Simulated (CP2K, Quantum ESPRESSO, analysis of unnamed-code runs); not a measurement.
# AgCl (Fm-3m):Ag_i (8-fold void), a ladder of methods on one cell (CP2K)

Question: at which Fermi levels does Ag_i (8-fold void) in AgCl (Fm-3m) change its charge, and how much of the answer depends on the basis and the functional? The model is a cell of 64 host atoms with 1 Ag put in.

Method: CP2K Gaussian and plane waves DFT, PBEsol, SR-DZVP basis, GTH potentials; charged supercells in a uniform background, point-charge correction with alignment at far sites; energies and band edges count from a defect-free reference that was run again at each level, in CP2K 2026.2.

### Step 1. The structure

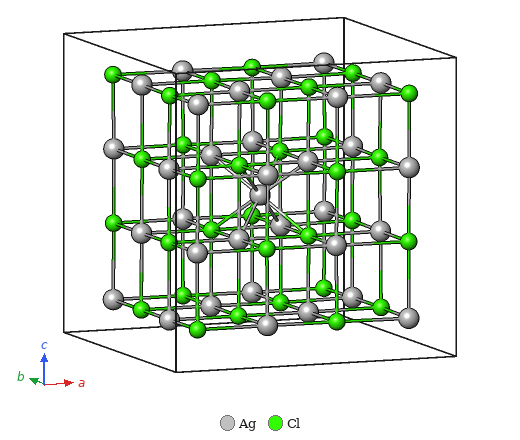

The cell as given, slightly off an axis (silver light grey, chlorine green).

The cell holds 65 atoms: 33 Ag and 32 Cl. Cell: a = 11.091 Å, b = 11.091 Å, c = 11.091 Å, α = 90.0°, β = 90.0°, γ = 90.0°. It derives from AgCl (space group Fm-3m). Nearest the centre at fractional (0.623, 0.624, 0.128): Ag65 at 0.00 Å, Ag51 at 2.35 Å, Cl56 at 2.37 Å, Ag50 at 2.38 Å, Cl54 at 2.39 Å, Cl53 at 2.39 Å, Ag52 at 2.39 Å, Cl55 at 2.40 Å.

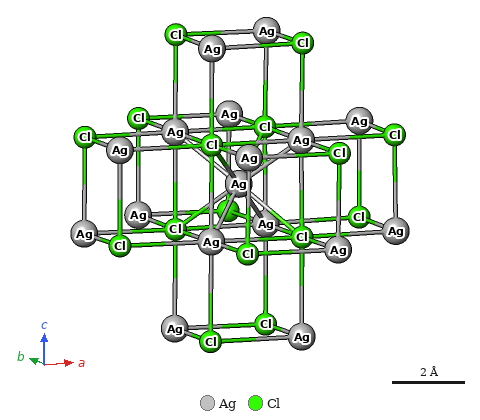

The atoms within 5 Å of the centre.

Known beforehand: the electronic dielectric constant, 5.53, and the static one, 12.62, from a response run on this crystal (DFPT, PBEsol, Quantum ESPRESSO) at that run's own cell.

The cell's shortest repeat is 11.1 Å.

The lattice is that of the generated start and is not relaxed at this level, so the cell is under some stress. The defect cells started from host positions that belonged to a slightly different cell and were relaxed from there (far atoms can keep part of that offset, which is not corrected); the defect-free reference was therefore run again, with its atoms relaxed in this cell from the symmetric sites after random displacements of about 0.02 Å, and all energies, band edges, site potentials and the largest displacements by state count from it. The distances above are those of the first positions.

### Step 2. Band edges

Levels are counted from the valence top, which comes from the defect-free supercell, zone centre alone; the energy of the host comes from the defect-free supercell at the defects' own k-points, so that the host's part of the sampling error cancels.

The reference run again (same program, basis, grids and k-point as the defect cells; input and log not shown here) gives a total energy of -45206.885 eV, 0.169 eV below the mismatched cell, a highest filled level at 3.646 eV and a lowest empty one at 4.294 eV on its own zero.

The gap at this level is 0.65 eV.

Test of the sampling: at the zone centre alone the host's energy lies under 1 meV an atom below its value on a dense mesh of the primitive cell, both taken in plane waves, close enough for the relaxations.

### Step 3. Relaxing each charge state

Each state starts from the atoms near the defect displaced at random, so that no symmetry of the ideal site is imposed. An odd electron count needs spin polarisation, and the total moment is held fixed to keep the state apart from its neighbours in spin. Charge 0 is shown in full.

Input file defect.inp:

```
&GLOBAL
  PROJECT defect
  RUN_TYPE GEO_OPT
  PRINT_LEVEL LOW
&END GLOBAL
&FORCE_EVAL
  METHOD QS
  &DFT
    BASIS_SET_FILE_NAME BASIS_MOLOPT
    POTENTIAL_FILE_NAME GTH_POTENTIALS
    UKS T
    MULTIPLICITY 2
    &MGRID
      CUTOFF 500
      REL_CUTOFF 45
      NGRIDS 5
    &END MGRID
    &QS
      METHOD GPW
      EPS_DEFAULT 1.0E-10
      EXTRAPOLATION USE_PREV_P
    &END QS
    &SCF
      SCF_GUESS ATOMIC
      EPS_SCF 1.0E-5
      MAX_SCF 150
      ADDED_MOS 16 16
      CHOLESKY OFF
      EPS_EIGVAL 1.0E-7
      &DIAGONALIZATION ON
        ALGORITHM STANDARD
      &END DIAGONALIZATION
      &MIXING ON
        METHOD BROYDEN_MIXING
        ALPHA 0.2
        BETA 1.5
        NBUFFER 8
      &END MIXING
      &SMEAR ON
        METHOD FERMI_DIRAC
        ELECTRONIC_TEMPERATURE [K] 116.045
        FIXED_MAGNETIC_MOMENT 1
      &END SMEAR
    &END SCF
    &XC
      &XC_FUNCTIONAL
        &GGA_X_PBE_SOL
        &END GGA_X_PBE_SOL
        &GGA_C_PBE_SOL
        &END GGA_C_PBE_SOL
      &END XC_FUNCTIONAL
    &END XC
    &PRINT
      &KPOINTS ON
      &END KPOINTS
      &MULLIKEN ON
        &EACH
          QS_SCF 0
          GEO_OPT 0
          CELL_OPT 0
          MD 0
        &END EACH
        ADD_LAST NUMERIC
      &END MULLIKEN
      &MO ON
        ENERGIES T
        OCCUPATION_NUMBERS T
        &EACH
          QS_SCF 0
          GEO_OPT 0
          CELL_OPT 0
          MD 0
        &END EACH
        ADD_LAST NUMERIC
      &END MO
      &E_DENSITY_CUBE ON
        STRIDE 2 2 2
        &EACH
          QS_SCF 0
          GEO_OPT 0
          CELL_OPT 0
          MD 0
        &END EACH
        ADD_LAST NUMERIC
      &END E_DENSITY_CUBE
      &V_HARTREE_CUBE ON
        STRIDE 2 2 2
        &EACH
          QS_SCF 0
          GEO_OPT 0
          CELL_OPT 0
          MD 0
        &END EACH
        ADD_LAST NUMERIC
      &END V_HARTREE_CUBE
    &END PRINT
  &END DFT
  &SUBSYS
    &CELL
      A 11.0906520000 0.0000000000 0.0000000000
      B 0.0000000000 11.0906520000 0.0000000000
      C 0.0000000000 0.0000000000 11.0906520000
      PERIODIC XYZ
    &END CELL
    &COORD
      Ag  0.0438229375 0.0180297969 0.0290985938
      Ag  0.0640309375 2.7849077969 2.7644475938
      Ag  2.8136699375 0.0472757969 2.7889425938
      Ag  2.7771179375 2.8090207969 0.0430585938
      Cl  0.0602969375 0.0231147969 2.7912705937
      Cl  0.0313919375 2.7469407969 0.0263825938
      Cl  2.8059409375 0.0480647969 0.0312495938
      Cl  2.7975269375 2.7896017969 2.7908785938
      Ag  0.0294409375 0.0237657969 5.5293245938
      Ag  0.0435299375 2.7709917969 8.2638285938
      Ag  2.7900839375 0.0381287969 8.2860275938
      Ag  2.8109629375 2.8041647969 5.5431955938
      Cl  0.0231669375 0.0149027969 8.2662595938
      Cl  0.0711609375 2.7934017969 5.5145805937
      Cl  2.7739929375 0.0348267969 5.5452265937
      Cl  2.7771719375 2.7801687969 8.2878505938
      Ag  0.0214379375 5.5131997969 0.0409815938
      Ag  0.0274909375 8.2835237969 2.8091945938
      Ag  2.7544259375 5.5467687969 2.7846085938
      Ag  2.7731639375 8.3009027969 0.0399725938
      Cl  -0.0055630625 5.5450237969 2.7764905938
      Cl  0.0244009375 8.2965447969 0.0654285937
      Cl  2.7571619375 5.5468537969 0.0603855938
      Cl  2.7984979375 8.3020297969 2.7837065937
      Ag  0.0354139375 5.5172617969 5.5449655937
      Ag  0.0122979375 8.2705737969 8.3052805938
      Ag  2.7705279375 5.5384147969 8.2809665938
      Ag  2.7915599375 8.3012697969 5.5396975937
      Cl  0.0524359375 5.5289597969 8.2995155937
      Cl  0.0307039375 8.2509217969 5.5424305937
      Cl  2.7939339375 5.5609817969 5.5104905938
      Cl  2.7649679375 8.2934457969 8.2894805938
      Ag  5.5391269375 0.0268297969 0.0455345938
      Ag  5.5623519375 2.7819337969 2.7879555938
      Ag  8.3135789375 0.0551277969 2.7623685937
      Ag  8.2733069375 2.7997367969 0.0289195938
      Cl  5.5534249375 0.0344267969 2.7928205938
      Cl  5.5273259375 2.7949757969 0.0479165938
      Cl  8.2738709375 0.0373557969 0.0201745938
      Cl  8.3146649375 2.8002087969 2.7655005937
      Ag  5.5252279375 0.0190527969 5.5376105938
      Ag  5.5451539375 2.7819487969 8.2931535938
      Ag  8.2859159375 0.0399637969 8.2629335938
      Ag  8.3052729375 2.7566427969 5.5266375937
      Cl  5.5503339375 0.0484117969 8.2839775938
      Cl  5.5409199375 2.7655177969 5.5382455938
      Cl  8.2881549375 0.0401547969 5.5159525937
      Cl  8.2997929375 2.8018537969 8.2867165938
      Ag  5.5559975995 5.5683754361 0.0296947251
      Ag  5.4940536787 8.2644815382 2.8304316558
      Ag  8.2682264309 5.5760124228 2.8220989417
      Ag  8.2400631135 8.3211716097 0.0033939849
      Cl  5.4888631616 5.4962433318 2.7752794304
      Cl  5.5156936420 8.2234475334 0.0001863323
      Cl  8.2763243868 5.5176429631 -0.0171826361
      Cl  8.2381740261 8.2563578763 2.7771062880
      Ag  5.5357839375 5.5154487969 5.5327355938
      Ag  5.5128079375 8.2808287969 8.2861835938
      Ag  8.2648859375 5.5389977969 8.2766665938
      Ag  8.2929139375 8.2591487969 5.5258105938
      Cl  5.4905419375 5.5133997969 8.2836165938
      Cl  5.5497819375 8.2777387969 5.5568295937
      Cl  8.2754609375 5.4873137969 5.5452835938
      Cl  8.2662439375 8.2750677969 8.2620795938
      Ag  6.9018240128 6.8786837855 1.4497713979
    &END COORD
    &KIND Ag
      BASIS_SET DZVP-MOLOPT-SR-GTH-q11
      POTENTIAL GTH-PBE-q11
    &END KIND
    &KIND Cl
      BASIS_SET DZVP-MOLOPT-SR-GTH-q7
      POTENTIAL GTH-PBE-q7
    &END KIND
    &PRINT
      &ATOMIC_COORDINATES ON
      &END ATOMIC_COORDINATES
      &CELL ON
      &END CELL
    &END PRINT
  &END SUBSYS
  &PRINT
    &FORCES ON
    &END FORCES
  &END PRINT
&END FORCE_EVAL
&MOTION
  &GEO_OPT
    OPTIMIZER BFGS
    MAX_ITER 80
    MAX_FORCE [eV*angstrom^-1] 0.04
    RMS_FORCE [eV*angstrom^-1] 0.04
    MAX_DR 5.0E-2
    RMS_DR 3.0E-2
  &END GEO_OPT
  &PRINT
    &TRAJECTORY ON
    &END TRAJECTORY
    &CELL ON
    &END CELL
    &FORCES ON
    &END FORCES
    &RESTART OFF
    &END RESTART
    &RESTART_HISTORY OFF
    &END RESTART_HISTORY
  &END PRINT
&END MOTION
```

Started as:

```bash
$ OMP_NUM_THREADS=1 cp2k.psmp -i defect.inp -o defect.out
```

Numbers of over 12 decimals in the logs are rounded to 6 here.

What it wrote:

```text
CP2K| version string:                                       CP2K version 2026.2
 CP2K| Input file name                                                defect.inp

[...]
GLOBAL| Basis set file name                                        BASIS_MOLOPT
 GLOBAL| Potential file name                                      GTH_POTENTIALS
[...]
GLOBAL| Project name                                                     defect
 GLOBAL| Run type                                                        GEO_OPT
[...]
GLOBAL| Total number of message passing processes                             1
 GLOBAL| Number of threads for this process                                    1
[...]
CELL| Volume [angstrom^3]:                                          1364.178608
 CELL| Vector a [angstrom]:      11.091     0.000     0.000   |a| =    11.090652
 CELL| Vector b [angstrom]:       0.000    11.091     0.000   |b| =    11.090652
 CELL| Vector c [angstrom]:       0.000     0.000    11.091   |c| =    11.090652
 CELL| Angle (b,c), alpha [degree]:                                    90.000000
 CELL| Angle (a,c), beta  [degree]:                                    90.000000
 CELL| Angle (a,b), gamma [degree]:                                    90.000000
 CELL| Numerically orthorhombic:                                             YES
 CELL| Periodicity                                                           XYZ

[...]
TOTAL NUMBERS AND MAXIMUM NUMBERS

  Total number of            - Atomic kinds:                                   2
                             - Atoms:                                         65
                             - Shell sets:                                    65
                             - Shells:                                       391
                             - Primitive Cartesian functions:                293
                             - Cartesian basis functions:                   1438
                             - Spherical basis functions:                   1241

  Maximum angular momentum of- Orbital basis functions:                        3
                             - Local part of the GTH pseudopotential:          0
                             - Non-local part of the GTH pseudopotential:      4

 MODULE QUICKSTEP: ATOMIC COORDINATES IN ANGSTROM

   Atom Kind Element         X             Y             Z       Z(eff)     Mass
[... as in the input ...]

 SCF PARAMETERS         Density guess:                                    ATOMIC
                        --------------------------------------------------------
                        max_scf:                                             150
                        max_scf_history:                                       0
                        max_diis:                                              4
                        --------------------------------------------------------
                        eps_scf:                                        1.00E-05
                        eps_scf_history:                                0.00E+00
                        eps_diis:                                       1.00E-01
                        eps_eigval:                                     1.00E-07
                        --------------------------------------------------------
                        level_shift [a.u.]:                             0.000000
                        added MOs                                        16   16
                        --------------------------------------------------------
                        Mixing method:                            BROYDEN_MIXING
                                                charge density mixing in g-space
                        --------------------------------------------------------
                        Smear method:                                FERMI_DIRAC
                        Electronic temperature [K]:                        116.0
                        Electronic temperature [a.u.]:                  3.67E-04
                        Accuracy threshold:                             1.00E-10
                        Fixed magnetic moment set to:                        1.0
                        --------------------------------------------------------
                        No outer SCF

 BFGS| Use rational function optimization for step estimation:                NO
 BFGS| Use model Hessian for initial guess:                                  YES
 BFGS| Restart Hessian:                                                       NO
 BFGS| Trust radius:                                                       0.472

[...]
***                     STARTING GEOMETRY OPTIMIZATION                      ***
 ***                                   BFGS                                  ***
[...]
Extrapolation method: initial_guess

 Spin 1

 Number of electrons:                                                        294
 Number of occupied orbitals:                                                294
 Number of molecular orbitals:                                               310

 Spin 2

 Number of electrons:                                                        293
 Number of occupied orbitals:                                                293
[...]
OPT| **************************************************************************

[...]
***                    GEOMETRY OPTIMIZATION COMPLETED                      ***
[...]
write_final_structure: Optimization converged, writing XYZ file gladly:
  defect-FINAL-1_6.xyz

 write_final_structure: Optimization converged, writing CIF file gladly:
  defect-FINAL-1_6.cif

 write_final_structure: Done!

                    Reevaluating energy at the minimum

 Extrapolation method: previous_p

 Spin 1

 Number of electrons:                                                        294
 Number of occupied orbitals:                                                294
 Number of molecular orbitals:                                               310

 Spin 2

 Number of electrons:                                                        293
 Number of occupied orbitals:                                                293
 Number of molecular orbitals:                                               309

 Number of orbital functions:                                               1241
 Number of independent orbital functions:                                   1241

 SCF WAVEFUNCTION OPTIMIZATION

  Step     Update method    Convergence         Total energy    Change
  ------------------------------------------------------------------------------
     1 Broy./Diag. 0.20E+00     0.00001036     -1698.2561410859 -1.70E+03
     2 Broy./Diag. 0.20E+00     0.00000156     -1698.2561479652 -6.88E-06

  *** SCF run converged in     2 steps ***

  Electronic density on regular grids:       -586.9999999976        0.0000000024
  Core density on regular grids:              586.9999999288       -0.0000000712
  Total charge density on r-space grids:       -0.0000000687
  Total charge density g-space grids:          -0.0000000687

  Overlap energy of the core charge distribution:               4.7092e-09
  Self energy of the core charge distribution:              -3054.988821
  Core Hamiltonian energy:                                    921.375645
  Hartree energy:                                             716.919082
  Exchange-correlation energy:                               -281.562054
  Electronic entropic energy:                                  -1.4e-13
  Fermi energy:                                                 0.179283

  Total energy:                                             -1698.256148
  Total energy (extrapolated to T->0):                      -1698.256148

 MO| ALPHA EIGENVALUES AND OCCUPATION NUMBERS
 MO|
 MO|  Index      Eigenvalue [a.u.]        Eigenvalue [eV]             Occupation
 [... lower levels ...]
 MO|    285               0.137736               3.747988               1.000000
 MO|    286               0.139365               3.792325               1.000000
 MO|    287               0.139483               3.795520               1.000000
 MO|    288               0.139693               3.801252               1.000000
 MO|    289               0.139737               3.802435               1.000000
 MO|    290               0.139850               3.805507               1.000000
 MO|    291               0.139984               3.809169               1.000000
 MO|    292               0.140046               3.810843               1.000000
 MO|    293               0.140084               3.811887               1.000000
 MO|    294               0.158409               4.310533               1.000000
[...]
MO| Sum:                                                             294.000000
 MO| E(Fermi):            0.208364 a.u.          5.669865 eV
 MO| Band gap:            0.061658 a.u.          1.677793 eV

 MO| BETA EIGENVALUES AND OCCUPATION NUMBERS
 MO|
 MO|  Index      Eigenvalue [a.u.]        Eigenvalue [eV]             Occupation
 [... lower levels ...]
[...]
MO|    305               0.285587               7.771216               0.000000
 MO|    306               0.286028               7.783215               0.000000
 MO|    307               0.286528               7.796821               0.000000
 MO|    308               0.290711               7.910645               0.000000
 MO|    309               0.291261               7.925623               0.000000
 MO| Sum:                                                             293.000000
 MO| E(Fermi):            0.150202 a.u.          4.087195 eV

  Integrated spin density:                                          1.0000000000
  Integrated absolute spin density:                                 1.0846717228

 The sum of alpha and beta density is written in Cube    file format to the file:

 defect-ELECTRON_DENSITY-1_6.cube

 The spin density is written in Cube    file format to the file:

 defect-SPIN_DENSITY-1_6.cube

 !-----------------------------------------------------------------------------!
                     Mulliken Population Analysis

 #  Atom  Element  Kind  Atomic population (alpha,beta) Net charge  Spin moment
       1     Ag       1         5.401001     5.366534     0.232465     0.034467
       2     Ag       1         5.399720     5.365502     0.234778     0.034219
       3     Ag       1         5.401111     5.366782     0.232107     0.034329
       4     Ag       1         5.401436     5.366741     0.231823     0.034694
       5     Cl       2         3.614440     3.620307    -0.234747    -0.005868
       6     Cl       2         3.614175     3.620133    -0.234308    -0.005958
       7     Cl       2         3.614086     3.619953    -0.234039    -0.005867
       8     Cl       2         3.613983     3.620021    -0.234004    -0.006038
       9     Ag       1         5.401686     5.368495     0.229819     0.033191
      10     Ag       1         5.402836     5.370118     0.227046     0.032718
[...]
61     Cl       2         3.612090     3.617582    -0.229672    -0.005492
      62     Cl       2         3.611825     3.617398    -0.229222    -0.005573
      63     Cl       2         3.611347     3.616952    -0.228299    -0.005605
      64     Cl       2         3.611932     3.617387    -0.229318    -0.005455
      65     Ag       1         5.483112     5.435980     0.080908     0.047132
 # Total charge and spin      294.000000   293.000000     0.000000     1.000000

 !-----------------------------------------------------------------------------!

 ENERGY| Total FORCE_EVAL ( QS ) energy [hartree]          -1698.256148
```

Run time: 37 min. Hardware: 1 thread of Arm Neoverse V2, shared host; peak memory 4 GiB.

The steps and moves of this run count from the displaced start.

(Continued in part 2 of 2.)

[Logs are printed without paths, hosts, clocks, repeated set-up lines and the standing remarks that a program may print on its own settings, such as how far it seeks lower states.]

[Hosts, paths, dates, database ids (printed as entryN), source tags and the programs' standing remarks are cut or masked in the printed files.]

[For some hosts the program warned that the k-mesh of the response run may be too coarse for force constants and the static dielectric constant; such warnings are not shown here.]

[Charge tables in the logs are Mulliken or Hirshfeld populations, whose sizes and signs can differ; where basis functions stand at a vacancy, SIESTA counts their charge against the missing atom's valence.]

[In relaxation paths of CP2K, step 0 can be the structure after the first move, since the trajectory file begins there, and the last row can be the final structure solved once more.]

[This study's Quantum ESPRESSO runs used version 7.5.]
